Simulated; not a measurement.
**Geometry relaxation, with input and output: CH₅LiOSi (part 1 of 3)**

CH₅LiOSi, computed with RKS PBE-D4/def2-SVP.

Figures and captions count atoms from 1; the log counts them from 0 in places.

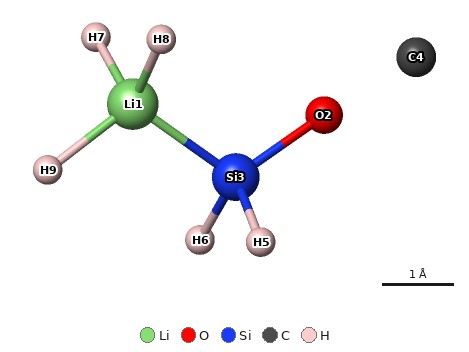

The structure as given in the input (ball-and-stick view, seen at a tilt; atoms are numbered from 1 in the order of the input). Sticks mark near contacts. Bond lengths as drawn: H–Li 1.59 Å, H–Si 1.50 Å, Li–Si 1.88 Å and O–Si 1.60 Å.

**The input**
```yaml
crystal:
  periodic: [false, false, false]
  atoms:
    - {symbol: Li, position_ang: [0.973425, -0.619496, -0.523912]}
    - {symbol: O, position_ang: [-1.322459, 0.106401, 1.106678]}
    - {symbol: Si, position_ang: [-0.339544, 0.631795, -0.040363]}
    - {symbol: C, position_ang: [-2.354972, -0.355882, 2.262952]}
    - {symbol: H, position_ang: [0.384481, 1.883532, 0.369541]}
    - {symbol: H, position_ang: [-1.082383, 0.988391, -1.297391]}
    - {symbol: H, position_ang: [0.311661, -1.957689, -1.071096]}
    - {symbol: H, position_ang: [1.888672, -0.995189, 0.720788]}
    - {symbol: H, position_ang: [1.913232, -0.034540, -1.665266]}
basis:
  gaussian: {orbitals: def2-SVP}
hamiltonian: {xc: pbe, dispersion: d4}
relax: {f_tol: 0.03, max_steps: 250}
```

Run as:
```bash
dft run in.yaml --threads 2 --pin off --events-out ev --progress --plain --max-ram 4352MiB
```

**The program's output**
```
Functional definition: PBE
  name "PBE"
  cite "Perdew, Burke & Ernzerhof, Phys. Rev. Lett. 77, 3865 (1996) doi:10.1103/PhysRevLett.77.3865"
  parent pbe
  parameter kappa = 0.804
  parameter beta = 0.06672455060314922
  exchange = pbe_x(kappa = kappa, mu = beta*pi^2/3)
  correlation = pbe_c(beta = beta)
923 factors; their error is unknown
mean field evaluation 1: about -11201.7796 eV, gradient 5.6e1 eV
mean field evaluation 2: about -10990.8600 eV, gradient 1.9e2 eV
mean field evaluation 4: about -11143.1645 eV, gradient 1.1e2 eV
mean field evaluation 8: about -11219.1451 eV, gradient 2.5e0 eV
mean field evaluation 16: about -11197.1476 eV, gradient 6.7e1 eV
mean field evaluation 32: about -11216.0196 eV, gradient 2.6e1 eV
mean field evaluation 64: about -11213.8377 eV, gradient 9.5e0 eV
mean field evaluation 96: about -11218.9559 eV, gradient 4.1e-2 eV
mean field evaluation 128: about -11218.6310 eV, gradient 1.4e0 eV
mean field -11219.13422643 eV, -412.2955782192 hartree, gradient 1.4e-5 eV, S^2 0.000000; 8 other end points of the search recorded, 0 dependent functions left out
the calculation of the forces begins
reference -11219.13428549 eV, -412.2955803896 hartree; 18, 18 occupied and 62, 62 virtual orbitals, 923 factors
relax step   1: F+E_penalty+E_count = -11219.27780972 eV  Δ(F+E_penalty+E_count) = +0.000e0 eV  max|allowed force component| = 7.027e0 eV/Å  Δτ_max = 0.0000 Å  (614 SCF iters, accepted)
these checks for a lower state are left out or cut short: starts, cluster_reference, orbital_swaps, neighbouring_geometries, increment
923 factors; their error is unknown
mean field -11221.97203282 eV, -412.3998656802 hartree, gradient 2.3e-5 eV, S^2 0.000000; 1 other end points of the search recorded, 0 dependent functions left out
[... from here on the field's lines of each further geometry are left out, up to the last ...]
relax step   2: F+E_penalty+E_count = -11222.11643945 eV  Δ(F+E_penalty+E_count) = -2.839e0 eV  max|allowed force component| = 7.303e0 eV/Å  Δτ_max = 0.1971 Å  (123 SCF iters, accepted)
relax step   3: F+E_penalty+E_count = -11223.52956411 eV  Δ(F+E_penalty+E_count) = -1.413e0 eV  max|allowed force component| = 8.481e0 eV/Å  Δτ_max = 0.1948 Å  (114 SCF iters, accepted)
relax step   4: F+E_penalty+E_count = -11224.98076707 eV  Δ(F+E_penalty+E_count) = -1.451e0 eV  max|allowed force component| = 3.013e0 eV/Å  Δτ_max = 0.1949 Å  (120 SCF iters, accepted)
relax step   5: F+E_penalty+E_count = -11225.97866843 eV  Δ(F+E_penalty+E_count) = -9.979e-1 eV  max|allowed force component| = 1.844e0 eV/Å  Δτ_max = 0.1950 Å  (42 SCF iters, accepted)
relax step   6: F+E_penalty+E_count = -11227.19226595 eV  Δ(F+E_penalty+E_count) = -1.214e0 eV  max|allowed force component| = 2.464e0 eV/Å  Δτ_max = 0.1951 Å  (45 SCF iters, accepted)
relax step   7: F+E_penalty+E_count = -11228.71975612 eV  Δ(F+E_penalty+E_count) = -1.527e0 eV  max|allowed force component| = 2.501e0 eV/Å  Δτ_max = 0.1934 Å  (36 SCF iters, accepted)
relax step   8: F+E_penalty+E_count = -11230.08353002 eV  Δ(F+E_penalty+E_count) = -1.364e0 eV  max|allowed force component| = 1.847e0 eV/Å  Δτ_max = 0.1948 Å  (35 SCF iters, accepted)
relax step   9: F+E_penalty+E_count = -11231.19930243 eV  Δ(F+E_penalty+E_count) = -1.116e0 eV  max|allowed force component| = 1.586e0 eV/Å  Δτ_max = 0.1965 Å  (29 SCF iters, accepted)
relax step  10: F+E_penalty+E_count = -11231.79411300 eV  Δ(F+E_penalty+E_count) = -5.948e-1 eV  max|allowed force component| = 5.746e-1 eV/Å  Δτ_max = 0.1952 Å  (27 SCF iters, accepted)
relax step  11: F+E_penalty+E_count = -11232.01578214 eV  Δ(F+E_penalty+E_count) = -2.217e-1 eV  max|allowed force component| = 2.300e-1 eV/Å  Δτ_max = 0.1950 Å  (26 SCF iters, accepted)
relax step  12: F+E_penalty+E_count = -11232.04126987 eV  Δ(F+E_penalty+E_count) = -2.549e-2 eV  max|allowed force component| = 7.171e-1 eV/Å  Δτ_max = 0.1167 Å  (32 SCF iters, accepted)
relax step  13: F+E_penalty+E_count = -11232.06208746 eV  Δ(F+E_penalty+E_count) = -2.082e-2 eV  max|allowed force component| = 1.880e-1 eV/Å  Δτ_max = 0.1828 Å  (27 SCF iters, accepted)
relax step  14: F+E_penalty+E_count = -11232.05089524 eV  Δ(F+E_penalty+E_count) = +1.119e-2 eV  max|allowed force component| = 1.950e0 eV/Å  Δτ_max = 0.1603 Å  (32 SCF iters, rejected (line search))
relax step  15: F+E_penalty+E_count = -11232.08155653 eV  Δ(F+E_penalty+E_count) = -1.947e-2 eV  max|allowed force component| = 1.012e-1 eV/Å  Δτ_max = 0.0781 Å  (27 SCF iters, accepted)
relax step  16: F+E_penalty+E_count = -11232.08575279 eV  Δ(F+E_penalty+E_count) = -4.196e-3 eV  max|allowed force component| = 4.297e-1 eV/Å  Δτ_max = 0.0975 Å  (28 SCF iters, accepted)
relax step  17: F+E_penalty+E_count = -11232.09019126 eV  Δ(F+E_penalty+E_count) = -4.438e-3 eV  max|allowed force component| = 2.971e-1 eV/Å  Δτ_max = 0.0488 Å  (26 SCF iters, accepted)
relax step  18: F+E_penalty+E_count = -11232.09889207 eV  Δ(F+E_penalty+E_count) = -8.701e-3 eV  max|allowed force component| = 8.707e-2 eV/Å  Δτ_max = 0.1656 Å  (26 SCF iters, accepted)
relax step  19: F+E_penalty+E_count = -11232.10391787 eV  Δ(F+E_penalty+E_count) = -5.026e-3 eV  max|allowed force component| = 3.737e-1 eV/Å  Δτ_max = 0.1950 Å  (26 SCF iters, accepted)
relax step  20: F+E_penalty+E_count = -11232.10718216 eV  Δ(F+E_penalty+E_count) = -3.264e-3 eV  max|allowed force component| = 6.677e-1 eV/Å  Δτ_max = 0.0509 Å  (27 SCF iters, accepted)
relax step  21: F+E_penalty+E_count = -11232.11323969 eV  Δ(F+E_penalty+E_count) = -6.058e-3 eV  max|allowed force component| = 1.115e-1 eV/Å  Δτ_max = 0.1123 Å  (28 SCF iters, accepted)
relax step  22: F+E_penalty+E_count = -11232.09629819 eV  Δ(F+E_penalty+E_count) = +1.694e-2 eV  max|allowed force component| = 1.720e0 eV/Å  Δτ_max = 0.1621 Å  (32 SCF iters, rejected (line search))
relax step  23: F+E_penalty+E_count = -11232.11497871 eV  Δ(F+E_penalty+E_count) = -1.739e-3 eV  max|allowed force component| = 1.614e-1 eV/Å  Δτ_max = 0.0273 Å  (26 SCF iters, accepted)
relax step  24: F+E_penalty+E_count = -11232.11606243 eV  Δ(F+E_penalty+E_count) = -1.084e-3 eV  max|allowed force component| = 6.920e-1 eV/Å  Δτ_max = 0.0984 Å  (28 SCF iters, accepted)
relax step  25: F+E_penalty+E_count = -11232.12021967 eV  Δ(F+E_penalty+E_count) = -4.157e-3 eV  max|allowed force component| = 3.062e-1 eV/Å  Δτ_max = 0.0750 Å  (28 SCF iters, accepted)
relax step  26: F+E_penalty+E_count = -11232.11243946 eV  Δ(F+E_penalty+E_count) = +7.780e-3 eV  max|allowed force component| = 1.194e0 eV/Å  Δτ_max = 0.1077 Å  (31 SCF iters, rejected (line search))
relax step  27: F+E_penalty+E_count = -11232.12370915 eV  Δ(F+E_penalty+E_count) = -3.489e-3 eV  max|allowed force component| = 2.152e-1 eV/Å  Δτ_max = 0.0529 Å  (27 SCF iters, accepted)
relax step  28: F+E_penalty+E_count = -11232.12787681 eV  Δ(F+E_penalty+E_count) = -4.168e-3 eV  max|allowed force component| = 3.039e-1 eV/Å  Δτ_max = 0.0999 Å  (27 SCF iters, accepted)
relax step  29: F+E_penalty+E_count = -11232.12540858 eV  Δ(F+E_penalty+E_count) = +2.468e-3 eV  max|allowed force component| = 1.176e0 eV/Å  Δτ_max = 0.1463 Å  (32 SCF iters, rejected (line search))
relax step  30: F+E_penalty+E_count = -11232.13155657 eV  Δ(F+E_penalty+E_count) = -3.680e-3 eV  max|allowed force component| = 3.862e-1 eV/Å  Δτ_max = 0.0707 Å  (28 SCF iters, accepted)
relax step  31: F+E_penalty+E_count = -11232.13630061 eV  Δ(F+E_penalty+E_count) = -4.744e-3 eV  max|allowed force component| = 4.597e-1 eV/Å  Δτ_max = 0.0748 Å  (28 SCF iters, accepted)
relax step  32: F+E_penalty+E_count = -11232.14512334 eV  Δ(F+E_penalty+E_count) = -8.823e-3 eV  max|allowed force component| = 4.867e-1 eV/Å  Δτ_max = 0.1092 Å  (28 SCF iters, accepted)
relax step  33: F+E_penalty+E_count = -11232.15885696 eV  Δ(F+E_penalty+E_count) = -1.373e-2 eV  max|allowed force component| = 8.351e-1 eV/Å  Δτ_max = 0.1646 Å  (28 SCF iters, accepted)
relax step  34: F+E_penalty+E_count = -11232.18858738 eV  Δ(F+E_penalty+E_count) = -2.973e-2 eV  max|allowed force component| = 4.323e-1 eV/Å  Δτ_max = 0.1944 Å  (28 SCF iters, accepted)
relax step  35: F+E_penalty+E_count = -11232.21300702 eV  Δ(F+E_penalty+E_count) = -2.442e-2 eV  max|allowed force component| = 2.145e-1 eV/Å  Δτ_max = 0.1991 Å  (28 SCF iters, accepted)
relax step  36: F+E_penalty+E_count = -11232.23180575 eV  Δ(F+E_penalty+E_count) = -1.880e-2 eV  max|allowed force component| = 1.600e-1 eV/Å  Δτ_max = 0.1952 Å  (27 SCF iters, accepted)
relax step  37: F+E_penalty+E_count = -11232.23847229 eV  Δ(F+E_penalty+E_count) = -6.667e-3 eV  max|allowed force component| = 4.890e-1 eV/Å  Δτ_max = 0.1904 Å  (27 SCF iters, accepted)
relax step  38: F+E_penalty+E_count = -11232.26617614 eV  Δ(F+E_penalty+E_count) = -2.770e-2 eV  max|allowed force component| = 1.451e-1 eV/Å  Δτ_max = 0.1983 Å  (30 SCF iters, accepted)
relax step  39: F+E_penalty+E_count = -11232.29337401 eV  Δ(F+E_penalty+E_count) = -2.720e-2 eV  max|allowed force component| = 4.712e-1 eV/Å  Δτ_max = 0.1997 Å  (27 SCF iters, accepted)
relax step  40: F+E_penalty+E_count = -11232.32350885 eV  Δ(F+E_penalty+E_count) = -3.013e-2 eV  max|allowed force component| = 2.615e-1 eV/Å  Δτ_max = 0.1948 Å  (28 SCF iters, accepted)
relax step  41: F+E_penalty+E_count = -11232.31939627 eV  Δ(F+E_penalty+E_count) = +4.113e-3 eV  max|allowed force component| = 1.777e0 eV/Å  Δτ_max = 0.1911 Å  (29 SCF iters, rejected (line search))
relax step  42: F+E_penalty+E_count = -11232.34364596 eV  Δ(F+E_penalty+E_count) = -2.014e-2 eV  max|allowed force component| = 1.047e-1 eV/Å  Δτ_max = 0.0932 Å  (26 SCF iters, accepted)
relax step  43: F+E_penalty+E_count = -11232.35520098 eV  Δ(F+E_penalty+E_count) = -1.156e-2 eV  max|allowed force component| = 2.432e-1 eV/Å  Δτ_max = 0.0961 Å  (27 SCF iters, accepted)
relax step  44: F+E_penalty+E_count = -11232.35685135 eV  Δ(F+E_penalty+E_count) = -1.650e-3 eV  max|allowed force component| = 7.088e-1 eV/Å  Δτ_max = 0.1469 Å  (28 SCF iters, accepted)
relax step  45: F+E_penalty+E_count = -11232.36899415 eV  Δ(F+E_penalty+E_count) = -1.214e-2 eV  max|allowed force component| = 1.251e-1 eV/Å  Δτ_max = 0.1692 Å  (33 SCF iters, accepted)
relax step  46: F+E_penalty+E_count = -11232.37387283 eV  Δ(F+E_penalty+E_count) = -4.879e-3 eV  max|allowed force component| = 1.627e-1 eV/Å  Δτ_max = 0.1309 Å  (28 SCF iters, accepted)
relax step  47: F+E_penalty+E_count = -11232.37535769 eV  Δ(F+E_penalty+E_count) = -1.485e-3 eV  max|allowed force component| = 1.232e-1 eV/Å  Δτ_max = 0.0336 Å  (28 SCF iters, accepted)
relax step  48: F+E_penalty+E_count = -11232.37715050 eV  Δ(F+E_penalty+E_count) = -1.793e-3 eV  max|allowed force component| = 1.115e-1 eV/Å  Δτ_max = 0.0817 Å  (28 SCF iters, accepted)
relax step  49: F+E_penalty+E_count = -11232.37724583 eV  Δ(F+E_penalty+E_count) = -9.533e-5 eV  max|allowed force component| = 1.592e-1 eV/Å  Δτ_max = 0.0114 Å  (27 SCF iters, accepted)
relax step  50: F+E_penalty+E_count = -11232.36964594 eV  Δ(F+E_penalty+E_count) = +7.600e-3 eV  max|allowed force component| = 1.036e0 eV/Å  Δτ_max = 0.1959 Å  (33 SCF iters, rejected (line search))
relax step  51: F+E_penalty+E_count = -11232.37871906 eV  Δ(F+E_penalty+E_count) = -1.473e-3 eV  max|allowed force component| = 1.495e-2 eV/Å  Δτ_max = 0.0708 Å  (27 SCF iters, accepted)
relax step  52: F+E_penalty+E_count = -11232.37758321 eV  Δ(F+E_penalty+E_count) = +1.136e-3 eV  max|allowed force component| = 4.471e-1 eV/Å  Δτ_max = 0.0976 Å  (28 SCF iters, rejected (line search))
relax step  53: F+E_penalty+E_count = -11232.37928023 eV  Δ(F+E_penalty+E_count) = -5.612e-4 eV  max|allowed force component| = 1.004e-1 eV/Å  Δτ_max = 0.0477 Å  (26 SCF iters, accepted)
relax step  54: F+E_penalty+E_count = -11232.37873899 eV  Δ(F+E_penalty+E_count) = +5.412e-4 eV  max|allowed force component| = 1.578e-1 eV/Å  Δτ_max = 0.0492 Å  (27 SCF iters, rejected (line search))
relax step  55: F+E_penalty+E_count = -11232.37974847 eV  Δ(F+E_penalty+E_count) = -4.682e-4 eV  max|allowed force component| = 3.835e-2 eV/Å  Δτ_max = 0.0244 Å  (27 SCF iters, accepted)
relax step  56: F+E_penalty+E_count = -11232.38004722 eV  Δ(F+E_penalty+E_count) = -2.987e-4 eV  max|allowed force component| = 1.918e-2 eV/Å  Δτ_max = 0.0244 Å  (27 SCF iters, accepted)
relax step  57: F+E_penalty+E_count = -11232.38043609 eV  Δ(F+E_penalty+E_count) = -3.889e-4 eV  max|allowed force component| = 4.130e-2 eV/Å  Δτ_max = 0.0373 Å  (27 SCF iters, accepted)
relax step  58: F+E_penalty+E_count = -11232.38085677 eV  Δ(F+E_penalty+E_count) = -4.207e-4 eV  max|allowed force component| = 1.126e-1 eV/Å  Δτ_max = 0.0549 Å  (27 SCF iters, accepted)
relax step  59: F+E_penalty+E_count = -11232.38105598 eV  Δ(F+E_penalty+E_count) = -1.992e-4 eV  max|allowed force component| = 1.971e-1 eV/Å  Δτ_max = 0.0554 Å  (27 SCF iters, accepted)
relax step  60: F+E_penalty+E_count = -11232.38121870 eV  Δ(F+E_penalty+E_count) = -1.627e-4 eV  max|allowed force component| = 1.590e-1 eV/Å  Δτ_max = 0.0264 Å  (27 SCF iters, accepted)
relax step  61: F+E_penalty+E_count = -11232.38183521 eV  Δ(F+E_penalty+E_count) = -6.165e-4 eV  max|allowed force component| = 5.180e-2 eV/Å  Δτ_max = 0.0324 Å  (27 SCF iters, accepted)
relax step  62: F+E_penalty+E_count = -11232.38220108 eV  Δ(F+E_penalty+E_count) = -3.659e-4 eV  max|allowed force component| = 1.262e-2 eV/Å  Δτ_max = 0.0470 Å  (27 SCF iters, accepted)
relax step  63: F+E_penalty+E_count = -11232.38245706 eV  Δ(F+E_penalty+E_count) = -2.560e-4 eV  max|allowed force component| = 7.526e-2 eV/Å  Δτ_max = 0.0663 Å  (27 SCF iters, accepted)
relax step  64: F+E_penalty+E_count = -11232.38259871 eV  Δ(F+E_penalty+E_count) = -1.417e-4 eV  max|allowed force component| = 6.057e-2 eV/Å  Δτ_max = 0.0122 Å  (27 SCF iters, accepted)
relax step  65: F+E_penalty+E_count = -11232.38294701 eV  Δ(F+E_penalty+E_count) = -3.483e-4 eV  max|allowed force component| = 4.354e-2 eV/Å  Δτ_max = 0.0479 Å  (27 SCF iters, accepted)
relax step  66: F+E_penalty+E_count = -11232.38302554 eV  Δ(F+E_penalty+E_count) = -7.853e-5 eV  max|allowed force component| = 1.548e-1 eV/Å  Δτ_max = 0.0716 Å  (27 SCF iters, accepted)
relax step  67: F+E_penalty+E_count = -11232.38319636 eV  Δ(F+E_penalty+E_count) = -1.708e-4 eV  max|allowed force component| = 7.028e-2 eV/Å  Δτ_max = 0.0105 Å  (29 SCF iters, accepted)
relax step  68: F+E_penalty+E_count = -11232.38317934 eV  Δ(F+E_penalty+E_count) = +1.701e-5 eV  max|allowed force component| = 4.396e-2 eV/Å  Δτ_max = 0.0115 Å  (28 SCF iters, rejected (line search))
relax step  69: F+E_penalty+E_count = -11232.38334396 eV  Δ(F+E_penalty+E_count) = -1.476e-4 eV  max|allowed force component| = 3.076e-2 eV/Å  Δτ_max = 0.0058 Å  (29 SCF iters, accepted)
the calculation of the forces begins
reference -11232.27693712 eV, -412.7785639284 hartree; 18, 18 occupied and 62, 62 virtual orbitals, 923 factors
relax step  70: F+E_penalty+E_count = -11232.38342757 eV  Δ(F+E_penalty+E_count) = -8.361e-5 eV  max|allowed force component| = 1.282e-3 eV/Å  Δτ_max = 0.0124 Å  (28 SCF iters, accepted)
923 factors; their error is unknown
mean field evaluation 672: about -11231.5750 eV, gradient 1.7e1 eV
```

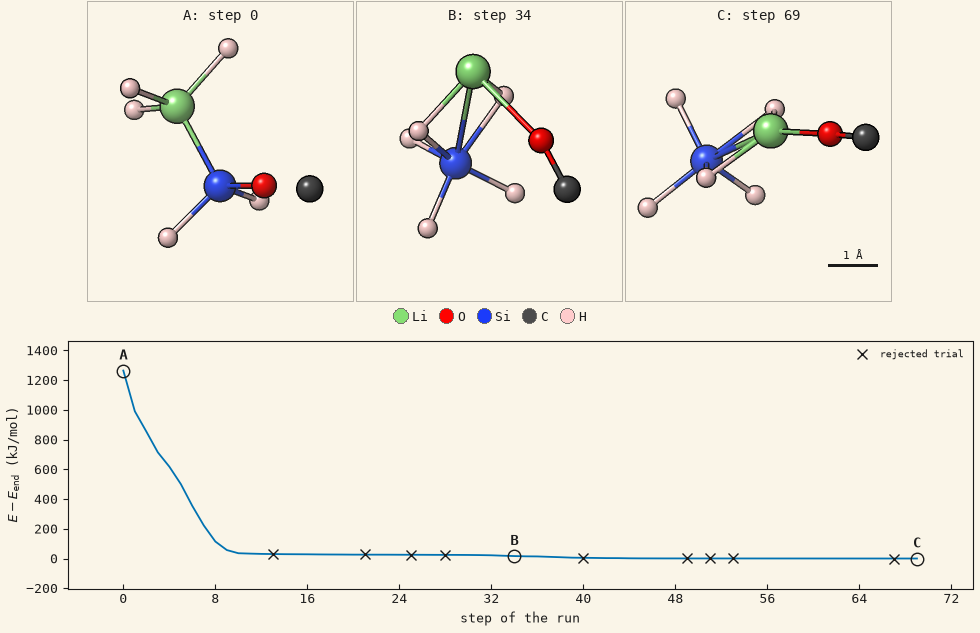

Frames of the relaxation (ball-and-stick view, seen at a tilt) above the curves, on which the letters mark them (the first geometry is step 0 here and step 1 in the log).

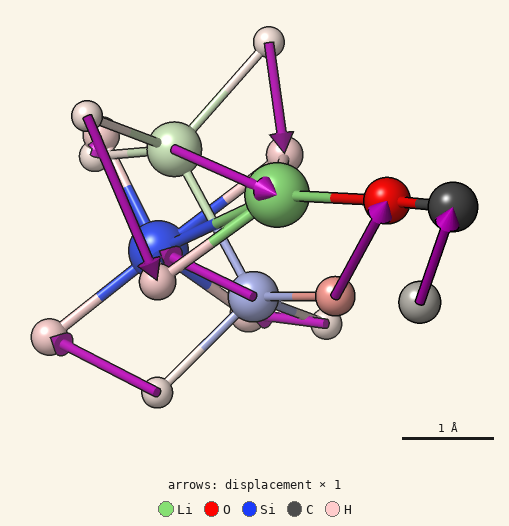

Start (faint) and end (solid) with the displacements as pink arrows, at true length (ball-and-stick view, seen at a tilt). The two geometries are laid on each other by the best rigid fit. Over 69 geometry steps the energy falls by 1264.5 kJ/mol. The largest force component goes from 7 to 0.0013 eV/Å. The line search rejected the trial steps at points 13, 21, 25, 28, 40, 49, 51, 53 and more (counted from 0) and went back. The atom that moves furthest after the best rigid fit is H8 (2.03 Å). By element the largest moves are H 2.03 Å, Li 1.80 Å, O 1.75 Å, Si 1.57 Å, C 1.40 Å. Distances before and after: O2–Si3 1.599 → 4.462 Å, Li1–H9 1.590 → 3.278 Å, Si3–H9 2.856 → 1.514 Å, Si3–H8 2.862 → 1.607 Å. New bonds form: Li1–O2 (2.91 → 2.00 Å), Si3–H8 (2.86 → 1.61 Å), Si3–H9 (2.86 → 1.51 Å). Bonds break: Li1–H9 (1.59 → 3.28 Å), O2–Si3 (1.60 → 4.46 Å). Among the angles that change: Si3–Li1–H8 111.0° → 39.4°, Si3–Li1–H7 111.0° → 46.4°, Li1–Si3–H5 106.8° → 130.5°. (Atoms are counted from 1 in the order of the input.)

```
mean field -11232.27688140 eV, -412.7785618807 hartree, gradient 2.1e-5 eV, S^2 0.000000; 3 other end points of the search recorded, 0 dependent functions left out
the calculation of the forces begins
reference -11232.27693712 eV, -412.7785639284 hartree; 18, 18 occupied and 62, 62 virtual orbitals, 923 factors
Total energy: -11232.38348329 eV, -412.7824794279 hartree
Atom 0 at    -0.299010    -0.798743     0.627171 Å, force    -0.001282    -0.000496    -0.000345 eV/Å
Atom 1 at    -1.508607    -1.587550     2.016505 Å, force     0.000531     0.000310    -0.000482 eV/Å
Atom 2 at     0.808014     0.775091    -0.976941 Å, force     0.000545     0.000216     0.000211 eV/Å
Atom 3 at    -2.242222    -2.009937     2.793931 Å, force     0.000381    -0.000867     0.000683 eV/Å
Atom 4 at     1.674680     2.031606    -0.717075 Å, force     0.000047    -0.000391    -0.000024 eV/Å
Atom 5 at    -0.333107     1.419577    -1.734902 Å, force     0.000477     0.000035    -0.000693 eV/Å
```

The run behind this (9 atoms in its input) took 1.9 min on 2 threads of Arm Neoverse V2. The host was shared with other jobs. The program was a development build.
